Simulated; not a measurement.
# Neighbours in LaTiO₃, shell by shell

LaTiO₃ (space group R3̄c, No. 167), a = 5.569 Å and c = 13.374 Å. The picture shows the structure after relaxing cell and atoms with PBEsol.

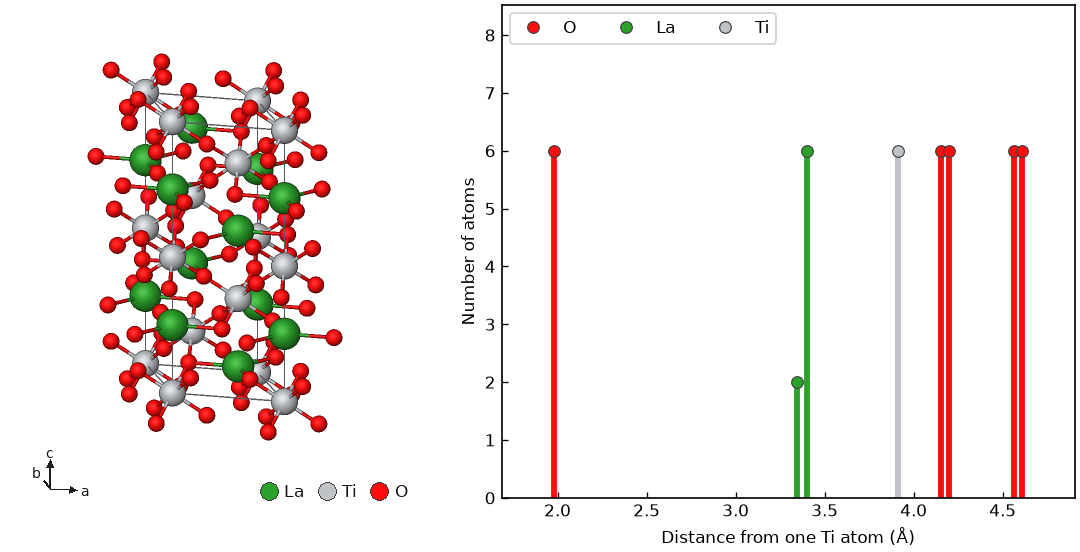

Counting outward from one Ti, the atoms come in shells: 6 O at 1.98 Å, 2 La at 3.34 Å, 6 La at 3.40 Å and 6 Ti at 3.91 Å. A pair distribution function has its peaks at these distances, each broadened by the atoms' motion. The nearest other Ti atoms lie 3.91 Å away, 1.97 times as far as the first shell.

```
distance (Å)  element  atoms
       1.983        O      6
       3.343       La      2
       3.403       La      6
       3.913       Ti      6
       4.152        O      6
       4.200        O      6
       4.565        O      6
       4.609        O      6
```

Cost of the run (cell relaxation, PBEsol, LaTiO3, 10 atoms, k-mesh 9×9×9, cutoff 420 eV): 11 s of wall time on 4 threads of Intel Xeon 6975P-C (Granite Rapids), shared host.
